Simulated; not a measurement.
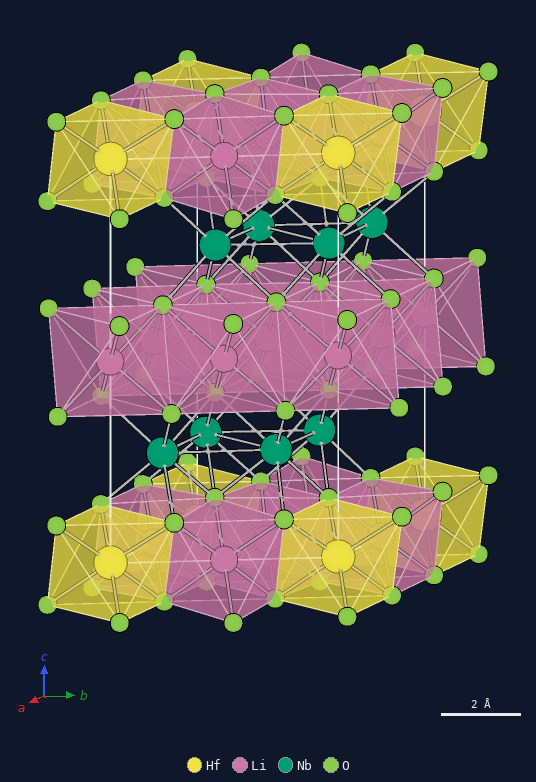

**Figure 1.** The structure as given in the input (polyhedral view of the cell of the calculation, seen slightly off an axis; polyhedra are completed across the faces of the cell). An atom can appear more than once, as a periodic image.

# Li₇HfNb₈O₁₆ (charge +1): single-point calculation (part 1 of 2)

- system: Li₇HfNb₈O₁₆ (defect cell, 32 atoms in the cell, total charge +1)
- method: DFT PBE, scalar-relativistic, plane waves, PAW, spin-polarised

The structure derives from an entry of the Crystallography Open Database. Figures and captions count atoms from 1; the log counts them from 0 in places.

The input:
```yaml
crystal:
  lattice:
    - [5.842, 0.0, 0.0]
    - [-2.921, 5.05932, 0.0]
    - [0.0, 0.0, 10.459]
  atoms:
    - { symbol: Hf, position: [0.0009978853, 0.0003991181, 0.0016784505], spin: 0.2 }
    - { symbol: Li, position: [0.000948483, 0.4992619803, 0.0014430744] }
    - { symbol: Li, position: [0.4995365836, -0.0018270047, 0.0001186228] }
    - { symbol: Li, position: [0.5020648574, 0.4986437136, 0.000874291] }
    - { symbol: Li, position: [0.0007667985, -0.001120545, 0.4996133856] }
    - { symbol: Li, position: [0.0004521483, 0.4985690318, 0.4991868322] }
    - { symbol: Li, position: [0.5010611147, -0.0002393379, 0.4990307719] }
    - { symbol: Li, position: [0.5007254496, 0.4987656176, 0.4992488692] }
    - { symbol: Nb, position: [0.1683844116, 0.3345831541, 0.7463892923] }
    - { symbol: Nb, position: [0.1681541408, 0.8318818105, 0.7461991967] }
    - { symbol: Nb, position: [0.6675297357, 0.3330002794, 0.749255099] }
    - { symbol: Nb, position: [0.6658016773, 0.8319331104, 0.7462068726] }
    - { symbol: Nb, position: [0.3338684092, 0.1643775646, 0.2537382912] }
    - { symbol: Nb, position: [0.3338409614, 0.664914304, 0.2513168533] }
    - { symbol: Nb, position: [0.833263847, 0.1643804289, 0.2538104028] }
    - { symbol: Nb, position: [0.8334757606, 0.6641621332, 0.254387677] }
    - { symbol: O, position: [0.1743358504, 0.3459315359, 0.1128548721], spin: 0.2 }
    - { symbol: O, position: [0.1723603616, 0.8273114784, 0.1137844436], spin: 0.2 }
    - { symbol: O, position: [0.6671197979, 0.3311587248, 0.1230303811] }
    - { symbol: O, position: [0.6571710477, 0.827090602, 0.1140388257], spin: 0.2 }
    - { symbol: O, position: [0.3348666074, 0.1665750667, 0.619368663] }
    - { symbol: O, position: [0.3339021475, 0.666060816, 0.617014644] }
    - { symbol: O, position: [0.8338575902, 0.1665215263, 0.6194787942] }
    - { symbol: O, position: [0.8335540284, 0.665025528, 0.6192603187] }
    - { symbol: O, position: [0.1669785186, 0.3311612901, 0.3819920065] }
    - { symbol: O, position: [0.1680400766, 0.8319184451, 0.3826229153] }
    - { symbol: O, position: [0.6681036646, 0.333553725, 0.3834811343] }
    - { symbol: O, position: [0.6665833916, 0.8322358439, 0.3825873955] }
    - { symbol: O, position: [0.343127997, 0.1707541198, 0.8849585718], spin: 0.2 }
    - { symbol: O, position: [0.3343888476, 0.6665645844, 0.8765688924] }
    - { symbol: O, position: [0.8297934228, 0.1712393368, 0.8849567676], spin: 0.2 }
    - { symbol: O, position: [0.8298495761, 0.6582142763, 0.8847129792], spin: 0.2 }
magnetization:
  spin_polarized: true
total_charge: 1
basis:
  ecutwfc: 420
  fft_grid_basis: typed
kpoints:
  mp_grid: { grid: [3, 3, 1] }
hamiltonian:
  xc: pbe
  pseudopotentials: { kind: paw }
scf:
  occupations: { method: gaussian, width: 0.05 }
output:
  forces: true
  stress: false
  eigenvalues: true
  bader: true
  write_density: true
  volumetric_format: npy
  populations: true
```

Hardware: 4 threads of Arm Neoverse N1, 98 GiB of memory available, shared host.

Run as:
```bash
dft run input.yaml --threads 4 --pin off --max-ram 10240MiB --backend cpu --events-out ev --progress --plain --runs-dir out
```

What the program printed:
```
Engine: dft, aarch64-unknown-linux-gnu
Pseudopotentials: kind: paw
Pseudopotential: Hf, paw, valence charge 26, recommended cutoff 420 eV (normal), Hf.paw
Pseudopotential: Li, paw, valence charge 3, recommended cutoff 420 eV (normal), Li.paw
Pseudopotential: Nb, paw, valence charge 13, recommended cutoff 420 eV (normal), Nb.paw
Pseudopotential: O, paw, valence charge 6, recommended cutoff 420 eV (normal), O.paw
Functional definition: PBE
  parameter kappa = 0.804
  parameter beta = 0.06672455060314922
  exchange = pbe_x(kappa = kappa, mu = beta*pi^2/3)
  correlation = pbe_c(beta = beta)
Crystal: 32 atoms, lattice volume = 309.132 Å³
Basis set: ecut = 420 eV, 6035 PW (Γ), exchange–correlation on 80×80×144 points (8 copies of the dense FFT grid, shifted against one another)
Bands: 156, of which v1, the nominal top of the filled ones, is band 123 counted from 1 (122 counted from 0)
Symmetry: 1 space group operations
Space group: P1 (ITA 1), of the structure as read, at distance tolerance 6.8e-5 Å
Magnetic group: BNS 1.1 (UNI 1), of the structure as read, at distance tolerance 6.8e-5 Å
k-points: 5 of 9 (time reversal used)
Non-local potential: Hf, projectors of the file, l = 0: 3, l = 1: 2, l = 2: 2, l = 3: 3
Non-local potential: Li, projectors of the file, l = 0: 3, l = 1: 2, l = 2: 1
Non-local potential: Nb, projectors of the file, l = 0: 3, l = 1: 2, l = 2: 2, l = 3: 1
Non-local potential: O, projectors of the file, l = 0: 2, l = 1: 2, l = 2: 1
PAW form: soft (Blöchl's): semilocal exchange-correlation on the pseudo side does not see the compensation charge
PAW one-centre angular grid: Hf, 590 points (default); XC on 64 Gauss nodes
PAW one-centre angular grid: Li, 110 points (default); XC on 64 Gauss nodes
PAW one-centre angular grid: Nb, 590 points (default); XC on 64 Gauss nodes
PAW one-centre angular grid: O, 110 points (default); XC on 64 Gauss nodes
Initial density: superposition of atomic densities (chi_scale 0.1, normalization cell, long waves 21 % of neutral atoms scaled as one to the charged cell's electrons (reshape's long-wave potential 1.21 eV rms, cloud 2.41 Å wide))
Starting moments: Σ|m| = 1.4 μB on 7 of 32 sites
Initial wavefunctions: pseudopotential atomic-orbital guess
Functional: x = pbe(κ = 0.804, μ = 0.2195149727645171), c = pbe(β = 0.06672455060314922)
SCF iter   1: F=—  HF=-62699.169121 eV  |F-HF|=—  |Δ(HF+E_count)|=         —  Δρ=5.90e-2 (↑5.90e-2 ↓4.62e-2)  dr2=7.43e1  dr2_m=2.93e-1  M=1.685 μB ∫|m|=1.700 μB  β_m=0.30  ethr=3.10e-3  ⟨swp⟩=6.0  Hψ=5454  notcnv=0  defer=99
Mixer restart at iter 1: flushing history
preconditioner: auto → Kerker (q_TF=auto, 2.626 Å⁻¹)  [metal: Δε(μ)=0.015 eV  Ē_g=12.098 eV  σ=0.050 eV  W_gap=0.17  n_scr=98 (ndim 8)  ℏωp=26.7 eV  f_vac=0.000  D(μ)=9.94/eV (n_scr^D=68)]
spin=Collinear: Kerker preconditioning applied to the charge; magnetization (m = ρ↑ − ρ↓) channel mixes plain (no charge-response kernel on spin).
SCF iter   2: F=—  HF=-62696.964537 eV  |F-HF|=—  |Δ(HF+E_count)|=    2.20e0  Δρ=3.67e-2 (↑3.67e-2 ↓2.99e-2)  dr2=3.87e1  dr2_m=1.30e-1  M=1.696 μB ∫|m|=1.714 μB  β_m=0.52  ethr=3.10e-3  ⟨swp⟩=2.6  Hψ=3106  notcnv=0  defer=266
SCF iter   3: F=—  HF=-62699.087611 eV  |F-HF|=—  |Δ(HF+E_count)|=    2.12e0  Δρ=1.41e-2 (↑1.21e-2 ↓1.41e-2)  dr2=1.28e1  dr2_m=1.08e-2  M=1.641 μB ∫|m|=1.671 μB  β_m=0.54  ethr=3.10e-3  ⟨swp⟩=3.0  Hψ=3133  notcnv=0  defer=263
SCF iter   4: F=—  HF=-62699.051843 eV  |F-HF|=—  |Δ(HF+E_count)|=   3.58e-2  Δρ=1.17e-2 (↑1.17e-2 ↓8.24e-3)  dr2=3.83e0  dr2_m=1.22e-1  M=0.359 μB ∫|m|=0.548 μB  β_m=0.71  ethr=3.10e-3  ⟨swp⟩=2.8  Hψ=3046  notcnv=0  defer=258
SCF iter   5: F=—  HF=-62700.075100 eV  |F-HF|=—  |Δ(HF+E_count)|=    1.02e0  Δρ=5.03e-3 (↑5.03e-3 ↓4.25e-3)  dr2=1.54e0  dr2_m=6.75e-3  M=0.173 μB ∫|m|=0.239 μB  β_m=0.77  ethr=1.56e-3  ⟨swp⟩=2.1  Hψ=2393  notcnv=0  defer=258
SCF iter   6: F=—  HF=-62699.824445 eV  |F-HF|=—  |Δ(HF+E_count)|=   2.51e-1  Δρ=3.97e-3 (↑3.97e-3 ↓3.15e-3)  dr2=8.65e-1  dr2_m=6.31e-3  M=-0.081 μB ∫|m|=0.099 μB  β_m=0.75  ethr=6.26e-4  ⟨swp⟩=2.5  Hψ=2580  notcnv=0  defer=258
SCF iter   7: F=—  HF=-62699.760018 eV  |F-HF|=—  |Δ(HF+E_count)|=   6.44e-2  Δρ=3.23e-3 (↑3.23e-3 ↓1.89e-3)  dr2=3.56e-1  dr2_m=7.76e-3  M=-0.124 μB ∫|m|=0.146 μB  β_m=0.88  ethr=3.52e-4  ⟨swp⟩=2.1  Hψ=2301  notcnv=0  defer=256
SCF iter   8: F=—  HF=-62699.783706 eV  |F-HF|=—  |Δ(HF+E_count)|=   2.37e-2  Δρ=2.02e-3 (↑2.02e-3 ↓1.80e-3)  dr2=1.60e-1  dr2_m=1.49e-3  M=-0.098 μB ∫|m|=0.111 μB  β_m=0.94  ethr=1.45e-4  ⟨swp⟩=2.2  Hψ=2016  notcnv=0  defer=256
SCF iter   9: F=—  HF=-62699.774670 eV  |F-HF|=—  |Δ(HF+E_count)|=   9.04e-3  Δρ=7.44e-4 (↑7.44e-4 ↓6.99e-4)  dr2=2.31e-2  dr2_m=6.24e-5  M=-0.043 μB ∫|m|=0.049 μB  β_m=0.87  ethr=6.50e-5  ⟨swp⟩=2.0  Hψ=2216  notcnv=0  defer=256
SCF iter  10: F=—  HF=-62699.772098 eV  |F-HF|=—  |Δ(HF+E_count)|=   2.57e-3  Δρ=5.94e-4 (↑5.94e-4 ↓5.86e-4)  dr2=1.21e-2  dr2_m=1.42e-4  M=-0.040 μB ∫|m|=0.046 μB  β_m=0.73  ethr=9.40e-6  ⟨swp⟩=2.0  Hψ=2696  notcnv=0  defer=256
SCF iter  11: F=—  HF=-62699.771680 eV  |F-HF|=—  |Δ(HF+E_count)|=   4.18e-4  Δρ=1.99e-4 (↑1.74e-4 ↓1.99e-4)  dr2=1.33e-3  dr2_m=1.53e-5  M=-0.021 μB ∫|m|=0.024 μB  β_m=0.78  ethr=4.90e-6  ⟨swp⟩=2.0  Hψ=2506  notcnv=0  defer=256
SCF iter  12: F=—  HF=-62699.771576 eV  |F-HF|=—  |Δ(HF+E_count)|=   1.04e-4  Δρ=1.07e-4 (↑8.56e-5 ↓1.07e-4)  dr2=3.37e-4  dr2_m=2.50e-6  M=-0.008 μB ∫|m|=0.009 μB  β_m=0.89  ethr=5.41e-7  ⟨swp⟩=2.0  Hψ=2785  notcnv=0  defer=256
SCF iter  13: F=—  HF=-62699.771525 eV  |F-HF|=—  |Δ(HF+E_count)|=   5.05e-5  Δρ=6.13e-5 (↑6.13e-5 ↓5.74e-5)  dr2=5.48e-5  dr2_m=1.53e-7  M=-0.000 μB ∫|m|=0.001 μB  β_m=0.95  ethr=1.37e-7  ⟨swp⟩=2.0  Hψ=2575  notcnv=0  defer=256
SCF iter  14: F=—  HF=-62699.771298 eV  |F-HF|=—  |Δ(HF+E_count)|=   2.27e-4  Δρ=4.13e-5 (↑4.13e-5 ↓4.09e-5)  dr2=2.03e-5  dr2_m=2.23e-8  M=0.001 μB ∫|m|=0.001 μB  β_m=0.79  ethr=2.23e-8  ⟨swp⟩=2.0  Hψ=2355  notcnv=0  defer=256
SCF iter  15: F=—  HF=-62699.771294 eV  |F-HF|=—  |Δ(HF+E_count)|=   4.04e-6  Δρ=1.48e-5 (↑1.40e-5 ↓1.48e-5)  dr2=2.46e-6  dr2_m=2.36e-8  M=0.001 μB ∫|m|=0.001 μB  β_m=0.83  ethr=8.27e-9  ⟨swp⟩=2.0  Hψ=2274  notcnv=0  defer=256
SCF iter  16: F=—  HF=-62699.771294 eV  |F-HF|=—  |Δ(HF+E_count)|=   1.13e-7  Δρ=6.61e-6 (↑6.18e-6 ↓6.61e-6)  dr2=6.82e-7  dr2_m=5.68e-9  M=0.000 μB ∫|m|=0.000 μB  β_m=0.78  ethr=1.00e-9  ⟨swp⟩=2.0  Hψ=2286  notcnv=0  defer=256
SCF iter  17: F=—  HF=-62699.771294 eV  |F-HF|=—  |Δ(HF+E_count)|=   7.65e-8  Δρ=3.19e-6 (↑3.19e-6 ↓3.15e-6)  dr2=9.91e-8  dr2_m=2.49e-9  M=0.000 μB ∫|m|=0.000 μB  β_m=0.74  ethr=2.77e-10  ⟨swp⟩=2.0  Hψ=2792  notcnv=0  defer=256
SCF iter  18: F=—  HF=-62699.771294 eV  |F-HF|=—  |Δ(HF+E_count)|=   2.32e-9  Δρ=9.75e-7 (↑9.75e-7 ↓9.47e-7)  dr2=8.84e-9  dr2_m=6.98e-10  M=0.000 μB ∫|m|=0.000 μB  β_m=0.87  ethr=4.03e-11  ⟨swp⟩=2.0  Hψ=2341  notcnv=0  defer=256
SCF iter  19: F=-62699.771294 eV  HF=-62699.771294 eV  |F-HF|=1.98e-9  |Δ(HF+E_count)|=   6.65e-9  Δρ=3.98e-7 (↑3.98e-7 ↓3.85e-7)  dr2=2.31e-9  dr2_m=1.33e-10  M=0.000 μB ∫|m|=0.000 μB  ethr=3.59e-12  ⟨swp⟩=8.0  Hψ=6746  notcnv=0
SCF 1 converged in 19 iterations: F = -62699.771294 eV  dr2 = 2.31e-9
  greatest PAW one-centre occupation: 1.000 electrons in one spin orbital (limit 2), on the Li atom at site 1 (counted from 0), in its partial waves of l = 0
```

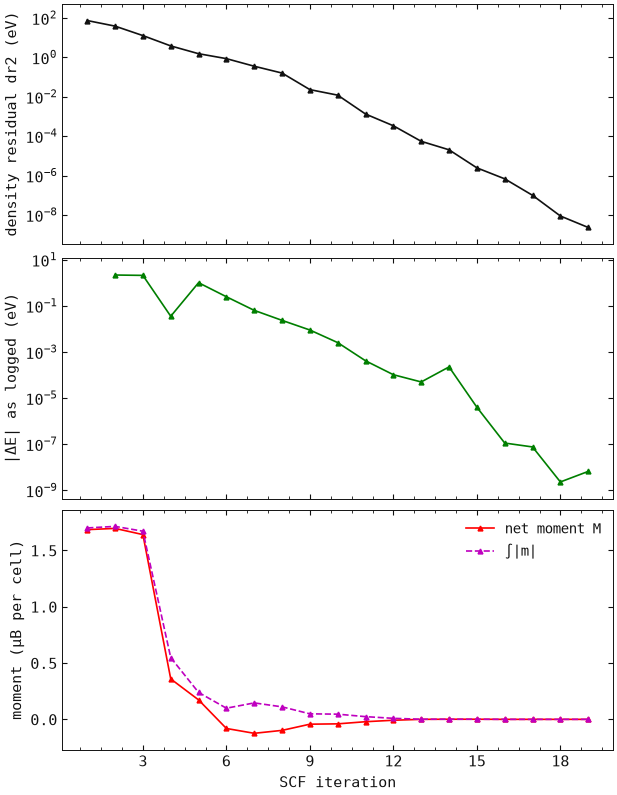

**Figure 2.** Convergence of the self-consistent field: density residual dr2, size of the energy change and magnetic moment against the SCF iteration. The residual falls at every step. The net moment goes from 1.7 to 0.0 μB per cell, and ∫|m| falls to zero.

```
WARN: the starting moments were not kept: the SCF closed with an absolute magnetisation of 7.6e-5 μB, where they sum to 1.4 μB in size (7 sites). That is at most 0.1 of that sum. Measured as dr2_m measures the in/out step, that magnetisation stands 2.0e-10 eV from none, at or under the dr2_threshold of 1.0e-7 eV: it is no larger than a step whose dr2_m would equal this threshold. The system may hold no moment; this SCF shows only that its start led to no more than that. To try another start: raise the starting moments (crystal.atoms[].spin, magnetization.per_species, magnetization.initial_magnetization, or on a non-collinear deck that types none of these the spinor_matrix: blocks that start its atoms; where the total moment is fixed, keep their sum and leave initial_magnetization as it is; typed ones take the place of any that the run laid by itself, positive ones on a crystal's lanthanoids without a Hubbard term where scf.initial_density.shell_occupations: [] is typed) or, if the notice of its spin-set hold's release reads "site moments contracting" or "site moments show no strong build", lengthen the hold (scf.mixing.spin_hold: { on: { confirm: 4 } }). Each may lead to a state that holds a moment. A second SCF, from the converged charge density, with the starting moments and any scf.initial_density.shell_occupations laid on it anew, would have followed, and was not run: the deck does not ask for one (magnetization.retry_lost_moments is false, the default). To let it run, set magnetization.retry_lost_moments: true and run the deck again, where that key's refused combinations let it; where memory then withholds it, that run's warning says so.
SCF converged after 19 iterations
Magnetization: 0.0001 μB (123.0000 up, 123.0000 down)
Absolute magnetization: 0.0001 μB (∫|ρ↑−ρ↓|, with the PAW one-centre terms)
Spin contamination: 0.0000 ħ² per cell (⟨S²⟩ above its minimum at these occupations)
Per-site moments (μB) at R_I (Å): [(4.579465877324354e-6, 0.8659624559071463), (2.604431299446358e-8, 0.8345930050621505), (3.213235075623189e-8, 0.8408432714731242), (2.6923780114673825e-8, 0.8378132880509922), (5.5719504330971215e-8, 0.859304139687087), (4.2526142081375506e-8, 0.8545668459248459), (3.892910569074475e-8, 0.8566190626516731), (4.2433861457165155e-8, 0.855131898208164), (2.505855649321112e-6, 0.8872472287209675), (2.156180770337749e-6, 0.8873069729673738), (-6.96628953068494e-7, 0.8914540112150878), (2.1400534547664682e-6, 0.8868627499657252), (6.210943447762889e-6, 0.8891554450299526), (1.2605465887321482e-6, 0.8944379186570663), (6.174241596049501e-6, 0.8883535077321586), (6.391291838450599e-6, 0.8867099431970709), (5.371574208327789e-7, 0.8345930050621505), (2.2418313043934242e-7, 0.8390157938234013), (1.0057094586574822e-6, 0.8714346850226966), (2.3841207976527153e-7, 0.8418460655070841), (1.3343218876501186e-7, 0.8655609134552583), (2.6561430354077257e-7, 0.8617998052864481), (1.359067416824797e-7, 0.8657677872330666), (1.7062639632416032e-7, 0.8663482668910141), (7.294666059566651e-7, 0.859304139687087), (7.703437435105034e-7, 0.8574786763404931), (1.3459033478267618e-6, 0.8545668459248459), (7.78640661000238e-7, 0.8576099024828747), (5.374908264643112e-8, 0.8476471139564145), (3.1156792793418573e-7, 0.8735396136661626), (6.480140233009737e-8, 0.8494143282849547), (-6.672417840267615e-8, 0.848074240933169)]
Free energy (F): -62699.771294 eV
Harris-Foulkes:  -62699.771294 eV  (|F-HF|=1.98e-9)
Internal energy: -62699.759470 eV  (E = F + TS)
E sigma→0 (E₀):  -62699.765382 eV
Entropy (-TS):   -0.011824 eV (-0.369 meV/atom)
Fermi energy:    15.948430 eV
--- Per-component energies (eV) ---
  E_band       = -1115.966409
  E_kinetic    = 6549.742881
  E_local      = -18991.508404  (includes V_loc(G=0)·N_el)
  E_nonlocal   = 235.591391
  E_hartree    = 7381.145617
  E_xc         = -2967.803753
  E_vxc        = -3584.669769  (∫ρ·V_xc dr)
  E_paw        = -34184.947599  (= ΣΔE_a)
  E_vpaw       = -87.455085  (= ΣTr[D̂ρ^β])
  E_aug_tail   = 0.039459  (compensation charges beyond the density's cutoff)
  E_ewald      = -20722.019063
  E_smearing   = -0.011824  (= −TS)
  E_closure    = -0.000000  (closes the sum)
  E_deformation_potential = 22.966778  (in the stress; not in F)
  Σ components = -62699.771294   (vs F -62699.771294, Δ=0.00e0)
```

The run behind this (32 atoms in its input) took 3.2 min of wall time on 4 threads of Arm Neoverse N1. The machine was shared, and the program was a development build.
